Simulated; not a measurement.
# TiCl2 (singlet): PBE, BLYP, r2SCAN, PBE0, B3LYP, B2PLYP, RKS PBE0, RPA-PBE over displaced geometries, def2-SVP

How well do these functionals follow the top wave-function level for TiCl2 (singlet) over displaced geometries?

Computed with an electronic-structure code, Gaussian basis. Level: def2-SVP, all electrons in the functionals, frozen cores in the correlation of double hybrids and RPA.

The runs, in order: PBE, BLYP, r2SCAN, PBE0, B3LYP, B2PLYP, RKS PBE0, RPA-PBE, at charge 0, singlet; displaced geometry v1; displaced geometry v2 (not every functional at every point).

12 further runs of the same task are left out: 9 that didn't finish, 3 set aside as unsound or not needed.

### 1 The system

The geometry is a PBE0/def2-TZVP stationary point (not a proven minimum).

3 atoms, charge 0, spin multiplicity 1.

Atoms are counted from 1 here; the program's logs count them from 0.

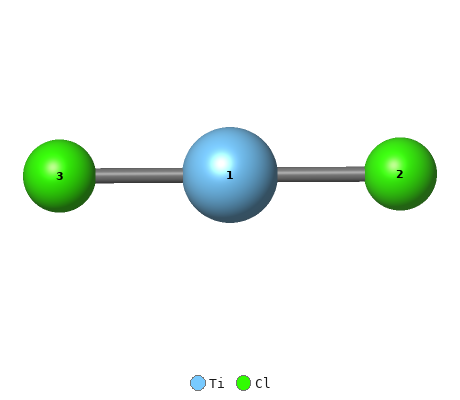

The structure; titanium blue, chlorine green; atoms are numbered from 1 in the order of the file.

No dispersion term is added. B3LYP takes the VWN-RPA correlation.

The geometry shown and the zero of energy belong to the point charge 0, singlet. The yardstick, UCCSD(T), and other wave-function levels (R restricted, U unrestricted, valence and pair active spaces) come from earlier runs.

### 2 PBE, charge 0, singlet

File in.yaml:

```yaml
crystal:
  periodic: [false, false, false]
  atoms:
    - {symbol: Ti, position_ang: [0.000000, 0.000000, 0.000000]}
    - {symbol: Cl, position_ang: [0.000000, 0.000000, -2.260940]}
    - {symbol: Cl, position_ang: [0.000000, 0.000000, 2.260940]}
basis:
  gaussian: {orbitals: def2-SVP}
magnetization: {spin_polarized: true, initial_magnetization: 0}
hamiltonian: {xc: {name: PBE}}
output: {orbitals: {seedname: orbitals}}
```

Started as:

```console
$ dft run in.yaml --threads 1 --pin off --events-out ev --progress --plain --max-ram 2393MiB
```

What it wrote (excerpt; [...] marks lines left out):

```text
Functional definition: PBE
  name "PBE"
  cite "Perdew, Burke & Ernzerhof, Phys. Rev. Lett. 77, 3865 (1996) doi:10.1103/PhysRevLett.77.3865"
  parent pbe
[...]
770 factors; their error is unknown
[...]
mean field -48135.44937340 eV, -1768.9451370931 hartree, gradient 1.3e-5 eV, S^2 0.999962; 8 other end points of the search recorded, 0 dependent functions left out
reference -48135.44944255 eV, -1768.9451396342 hartree; 28, 28 occupied and 39, 39 virtual orbitals, 770 factors
Total energy: -48135.44944255 eV, -1768.9451396342 hartree
```

It took 56 s on 1 thread of Arm Neoverse V1, shared host.

From the report: ⟨S²⟩ of the determinant 1.000 (pure singlet: 0.00). The determinant is far from a pure spin state, so its energy mixes those of several spin states (harmless only where they are near-degenerate, as at dissociation).

### 3 PBE, displaced geometry v1

File in.yaml:

```yaml
crystal:
  periodic: [false, false, false]
  atoms:
    - {symbol: Ti, position_ang: [-0.015433, -0.009008, 0.021640]}
    - {symbol: Cl, position_ang: [-0.016266, -0.025151, -2.250453]}
    - {symbol: Cl, position_ang: [0.031698, 0.034159, 2.228813]}
basis:
  gaussian: {orbitals: def2-SVP}
magnetization: {spin_polarized: true, initial_magnetization: 0}
hamiltonian: {xc: {name: PBE}}
output: {orbitals: {seedname: orbitals}}
```

Launched as before.

What it wrote (excerpt; [...] marks lines left out):

```text
Functional definition: PBE
  name "PBE"
  cite "Perdew, Burke & Ernzerhof, Phys. Rev. Lett. 77, 3865 (1996) doi:10.1103/PhysRevLett.77.3865"
  parent pbe
[...]
770 factors; their error is unknown
[...]
mean field -48135.45471152 eV, -1768.9453332655 hartree, gradient 2.9e-6 eV, S^2 0.999118; 24 other end points of the search recorded, 0 dependent functions left out
reference -48135.45478030 eV, -1768.9453357930 hartree; 28, 28 occupied and 39, 39 virtual orbitals, 770 factors
Total energy: -48135.45478030 eV, -1768.9453357930 hartree
```

Wall time 2 min (1 thread of Arm Neoverse V1, shared host).

From the report: ⟨S²⟩ of the determinant 0.999 (pure singlet: 0.00). The determinant is far from a pure spin state, so its energy mixes those of several spin states (harmless only where they are near-degenerate, as at dissociation).

From charge 0, singlet: -5.3 meV.

### 4 PBE, displaced geometry v2

File in.yaml:

```yaml
crystal:
  periodic: [false, false, false]
  atoms:
    - {symbol: Ti, position_ang: [0.084376, 0.005225, -0.005002]}
    - {symbol: Cl, position_ang: [-0.080498, 0.013599, -2.254349]}
    - {symbol: Cl, position_ang: [-0.003878, -0.018825, 2.259351]}
basis:
  gaussian: {orbitals: def2-SVP}
magnetization: {spin_polarized: true, initial_magnetization: 0}
hamiltonian: {xc: {name: PBE}}
output: {orbitals: {seedname: orbitals}}
```

Same command.

What it wrote (excerpt; [...] marks lines left out):

```text
Functional definition: PBE
  name "PBE"
  cite "Perdew, Burke & Ernzerhof, Phys. Rev. Lett. 77, 3865 (1996) doi:10.1103/PhysRevLett.77.3865"
  parent pbe
[...]
770 factors; their error is unknown
[...]
mean field -48135.45023947 eV, -1768.9451689205 hartree, gradient 6.2e-6 eV, S^2 0.999900; 0 other end points of the search recorded, 0 dependent functions left out
reference -48135.45030858 eV, -1768.9451714602 hartree; 28, 28 occupied and 39, 39 virtual orbitals, 770 factors
Total energy: -48135.45030858 eV, -1768.9451714602 hartree
```

It took 58 s on 1 thread of Arm Neoverse V1, shared host.

From the report: ⟨S²⟩ of the determinant 1.000 (pure singlet: 0.00). The determinant is far from a pure spin state, so its energy mixes those of several spin states (harmless only where they are near-degenerate, as at dissociation).

From charge 0, singlet: -0.9 meV.

### 5 BLYP, charge 0, singlet

File in.yaml:

```yaml
crystal:
  periodic: [false, false, false]
  atoms:
    - {symbol: Ti, position_ang: [0.000000, 0.000000, 0.000000]}
    - {symbol: Cl, position_ang: [0.000000, 0.000000, -2.260940]}
    - {symbol: Cl, position_ang: [0.000000, 0.000000, 2.260940]}
basis:
  gaussian: {orbitals: def2-SVP}
magnetization: {spin_polarized: true, initial_magnetization: 0}
hamiltonian: {xc: {name: BLYP}}
```

The command is unchanged.

What it wrote (excerpt; [...] marks lines left out):

```text
Functional definition: BLYP
  name "BLYP"
  cite "Becke, Phys. Rev. A 38, 3098 (1988) doi:10.1103/PhysRevA.38.3098"
  cite "Lee, Yang & Parr, Phys. Rev. B 37, 785 (1988) doi:10.1103/PhysRevB.37.785"
[...]
770 factors; their error is unknown
[...]
mean field -48152.38406469 eV, -1769.5674755193 hartree, gradient 3.3e-6 eV, S^2 0.999688; 5 other end points of the search recorded, 0 dependent functions left out
reference -48152.38441075 eV, -1769.5674882366 hartree; 28, 28 occupied and 39, 39 virtual orbitals, 770 factors
Total energy: -48152.38441075 eV, -1769.5674882366 hartree
```

Wall time 42 s (1 thread of Arm Neoverse V1, shared host).

From the report: ⟨S²⟩ of the determinant 1.000 (pure singlet: 0.00). The determinant is far from a pure spin state, so its energy mixes those of several spin states (harmless only where they are near-degenerate, as at dissociation).

### 6 BLYP, displaced geometry v2

File in.yaml:

```yaml
crystal:
  periodic: [false, false, false]
  atoms:
    - {symbol: Ti, position_ang: [0.084376, 0.005225, -0.005002]}
    - {symbol: Cl, position_ang: [-0.080498, 0.013599, -2.254349]}
    - {symbol: Cl, position_ang: [-0.003878, -0.018825, 2.259351]}
basis:
  gaussian: {orbitals: def2-SVP}
magnetization: {spin_polarized: true, initial_magnetization: 0}
hamiltonian: {xc: {name: BLYP}}
```

The command is unchanged.

What it wrote (excerpt; [...] marks lines left out):

```text
Functional definition: BLYP
  name "BLYP"
  cite "Becke, Phys. Rev. A 38, 3098 (1988) doi:10.1103/PhysRevA.38.3098"
  cite "Lee, Yang & Parr, Phys. Rev. B 37, 785 (1988) doi:10.1103/PhysRevB.37.785"
[...]
770 factors; their error is unknown
[...]
mean field -48152.38484454 eV, -1769.5675041781 hartree, gradient 9.7e-6 eV, S^2 0.999621; 9 other end points of the search recorded, 0 dependent functions left out
reference -48152.38519061 eV, -1769.5675168959 hartree; 28, 28 occupied and 39, 39 virtual orbitals, 770 factors
Total energy: -48152.38519061 eV, -1769.5675168959 hartree
```

Run time: 77 s. Hardware: 1 thread of Arm Neoverse V1, shared host.

From the report: ⟨S²⟩ of the determinant 1.000 (pure singlet: 0.00). The determinant is far from a pure spin state, so its energy mixes those of several spin states (harmless only where they are near-degenerate, as at dissociation).

From charge 0, singlet: -0.8 meV.

### 7 r2SCAN, charge 0, singlet

File in.yaml:

```yaml
crystal:
  periodic: [false, false, false]
  atoms:
    - {symbol: Ti, position_ang: [0.000000, 0.000000, 0.000000]}
    - {symbol: Cl, position_ang: [0.000000, 0.000000, -2.260940]}
    - {symbol: Cl, position_ang: [0.000000, 0.000000, 2.260940]}
basis:
  gaussian: {orbitals: def2-SVP}
magnetization: {spin_polarized: true, initial_magnetization: 0}
hamiltonian: {xc: {name: r2SCAN}}
output: {forces: true}
```

Same command.

What it wrote:

```text
Functional definition: r2SCAN
  name "r2SCAN"
  cite "Furness, Kaplan, Ning, Perdew & Sun, J. Phys. Chem. Lett. 11, 8208 (2020) doi:10.1021/acs.jpclett.0c02405"
  cite "Furness, Kaplan, Ning, Perdew & Sun, J. Phys. Chem. Lett. 11, 9248 (2020) doi:10.1021/acs.jpclett.0c03077"
  parent r2scan
  parameter k0 = 0.174
  parameter k1 = 0.065
  parameter a1 = 4.9479
  exchange = r2scan_x(k0 = k0, k1 = k1, a1 = a1)
  correlation = r2scan_c
770 factors; their error is unknown
mean field evaluation 1: about -48146.9303 eV, gradient 1.6e1 eV
mean field evaluation 2: about -48138.1400 eV, gradient 3.3e1 eV
mean field evaluation 4: about -48147.9619 eV, gradient 8.7e0 eV
mean field evaluation 8: about -48147.9851 eV, gradient 8.3e0 eV
mean field evaluation 16: about -48149.0934 eV, gradient 5.1e0 eV
mean field evaluation 32: about -48149.6502 eV, gradient 1.3e-5 eV
mean field evaluation 64: about -48148.7477 eV, gradient 1.4e0 eV
mean field evaluation 96: about -48149.6348 eV, gradient 5.3e-1 eV
mean field -48149.65021436 eV, -1769.4670083726 hartree, gradient 2.8e-6 eV, S^2 1.001972; 12 other end points of the search recorded, 0 dependent functions left out
the calculation of the forces begins
reference -48149.65025335 eV, -1769.4670098055 hartree; 28, 28 occupied and 39, 39 virtual orbitals, 770 factors
Total energy: -48149.65025335 eV, -1769.4670098055 hartree
Atom 0 at     0.000000     0.000000     0.000000 Å, force    -0.000000     0.000000     0.000000 eV/Å
Atom 1 at     0.000000     0.000000    -2.260940 Å, force     0.000000    -0.000000     0.498880 eV/Å
Atom 2 at     0.000000     0.000000     2.260940 Å, force     0.000000     0.000000    -0.498880 eV/Å
Dipole moment:     0.000000    -0.000000    -0.000000 e Å
```

Run time: 62 s. Hardware: 1 thread of Arm Neoverse V1, shared host.

From the report: ⟨S²⟩ of the determinant 1.002 (pure singlet: 0.00). The determinant is far from a pure spin state, so its energy mixes those of several spin states (harmless only where they are near-degenerate, as at dissociation).

### 8 r2SCAN, displaced geometry v1

File in.yaml:

```yaml
crystal:
  periodic: [false, false, false]
  atoms:
    - {symbol: Ti, position_ang: [-0.015433, -0.009008, 0.021640]}
    - {symbol: Cl, position_ang: [-0.016266, -0.025151, -2.250453]}
    - {symbol: Cl, position_ang: [0.031698, 0.034159, 2.228813]}
basis:
  gaussian: {orbitals: def2-SVP}
magnetization: {spin_polarized: true, initial_magnetization: 0}
hamiltonian: {xc: {name: r2SCAN}}
output: {forces: true}
```

Same command.

What it wrote:

```text
Functional definition: r2SCAN
  name "r2SCAN"
  cite "Furness, Kaplan, Ning, Perdew & Sun, J. Phys. Chem. Lett. 11, 8208 (2020) doi:10.1021/acs.jpclett.0c02405"
  cite "Furness, Kaplan, Ning, Perdew & Sun, J. Phys. Chem. Lett. 11, 9248 (2020) doi:10.1021/acs.jpclett.0c03077"
  parent r2scan
  parameter k0 = 0.174
  parameter k1 = 0.065
  parameter a1 = 4.9479
  exchange = r2scan_x(k0 = k0, k1 = k1, a1 = a1)
  correlation = r2scan_c
770 factors; their error is unknown
mean field evaluation 1: about -48146.7815 eV, gradient 1.6e1 eV
mean field evaluation 2: about -48136.9368 eV, gradient 3.5e1 eV
mean field evaluation 4: about -48147.8675 eV, gradient 9.4e0 eV
mean field evaluation 8: about -48147.2121 eV, gradient 1.1e1 eV
mean field evaluation 16: about -48149.6525 eV, gradient 1.2e-1 eV
mean field evaluation 32: about -48149.6528 eV, gradient 2.4e-3 eV
mean field evaluation 64: about -48148.9817 eV, gradient 1.3e0 eV
mean field evaluation 96: about -48148.2240 eV, gradient 2.1e0 eV
mean field evaluation 128: about -48149.4771 eV, gradient 3.1e-4 eV
mean field evaluation 160: about -48149.6570 eV, gradient 8.1e-2 eV
mean field evaluation 192: about -48149.6528 eV, gradient 6.8e-3 eV
mean field evaluation 224: about -48149.6386 eV, gradient 5.6e-1 eV
mean field evaluation 256: about -48149.6528 eV, gradient 2.2e-2 eV
mean field -48149.65281521 eV, -1769.4671039522 hartree, gradient 2.1e-9 eV, S^2 1.002205; 17 other end points of the search recorded, 0 dependent functions left out
the calculation of the forces begins
reference -48149.65285366 eV, -1769.4671053651 hartree; 28, 28 occupied and 39, 39 virtual orbitals, 770 factors
Total energy: -48149.65285366 eV, -1769.4671053651 hartree
Atom 0 at    -0.015433    -0.009008     0.021640 Å, force    -0.007042    -0.009572    -0.783047 eV/Å
Atom 1 at    -0.016266    -0.025151    -2.250453 Å, force     0.001473     0.004889     0.582969 eV/Å
Atom 2 at     0.031698     0.034159     2.228813 Å, force     0.005569     0.004682     0.200077 eV/Å
Dipole moment:    -0.014569    -0.008126     0.075437 e Å
```

It took 6 min on 1 thread of Arm Neoverse V1, shared host.

From the report: ⟨S²⟩ of the determinant 1.002 (pure singlet: 0.00). The determinant is far from a pure spin state, so its energy mixes those of several spin states (harmless only where they are near-degenerate, as at dissociation).

From charge 0, singlet: -2.6 meV.

### 9 r2SCAN, displaced geometry v2

File in.yaml:

```yaml
crystal:
  periodic: [false, false, false]
  atoms:
    - {symbol: Ti, position_ang: [0.084376, 0.005225, -0.005002]}
    - {symbol: Cl, position_ang: [-0.080498, 0.013599, -2.254349]}
    - {symbol: Cl, position_ang: [-0.003878, -0.018825, 2.259351]}
basis:
  gaussian: {orbitals: def2-SVP}
magnetization: {spin_polarized: true, initial_magnetization: 0}
hamiltonian: {xc: {name: r2SCAN}}
```

The command is unchanged.

What it wrote (excerpt; [...] marks lines left out):

```text
Functional definition: r2SCAN
  name "r2SCAN"
  cite "Furness, Kaplan, Ning, Perdew & Sun, J. Phys. Chem. Lett. 11, 8208 (2020) doi:10.1021/acs.jpclett.0c02405"
  cite "Furness, Kaplan, Ning, Perdew & Sun, J. Phys. Chem. Lett. 11, 9248 (2020) doi:10.1021/acs.jpclett.0c03077"
  parent r2scan
[...]
770 factors; their error is unknown
[...]
mean field -48149.65073292 eV, -1769.4670274295 hartree, gradient 1.3e-6 eV, S^2 1.002003; 25 other end points of the search recorded, 0 dependent functions left out
reference -48149.65077188 eV, -1769.4670288609 hartree; 28, 28 occupied and 39, 39 virtual orbitals, 770 factors
Total energy: -48149.65077188 eV, -1769.4670288609 hartree
```

Run time: 5.8 min. Hardware: 1 thread of Arm Neoverse V1, shared host.

From the report: ⟨S²⟩ of the determinant 1.002 (pure singlet: 0.00). The determinant is far from a pure spin state, so its energy mixes those of several spin states (harmless only where they are near-degenerate, as at dissociation).

From charge 0, singlet: -0.5 meV.

[end of part 1 of 3]
